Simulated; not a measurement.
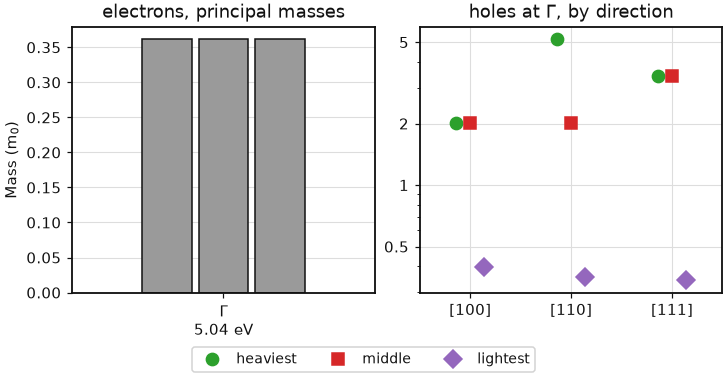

Effective masses at the band extrema of rocksalt MgO, space group Fm-3m (No. 225), 2 atoms in the primitive cell, in a cell relaxed beforehand (cubic a = 4.159 Å), in units of the free-electron mass, from finite differences of the levels. Left, the three principal masses of each conduction valley, with its energy above the valence top; right, the masses of the bands that meet at the valence top.

Computed with an electronic-structure code: LDA, all-electron LAPW, no spin polarisation, no spin-orbit coupling, 10×10×10 k mesh.

Question: What are the masses of the lowest valley?

Answer: It lies at Γ, 5.04 eV above the valence top, and is isotropic with m* = 0.361.

Question: How do the hole masses depend on direction?

Answer: Along [100] 2.02, 2.02 and 0.396; along [110] 5.19, 2.02 and 0.354; along [111] 3.41, 3.41 and 0.341.

LDA, GGA and most meta-GGA functionals understate gaps. Without spin-orbit coupling the bands that meet at the top aren't the heavy and light holes of experiment. An understated gap makes light masses too light.

Time and hardware: a run of the calculation behind this (2 atoms in its input) took 4.5 s of wall time on one thread of Arm Neoverse V1, with a peak memory of 0.25 GiB. The host was shared with other jobs. The program was a development build.
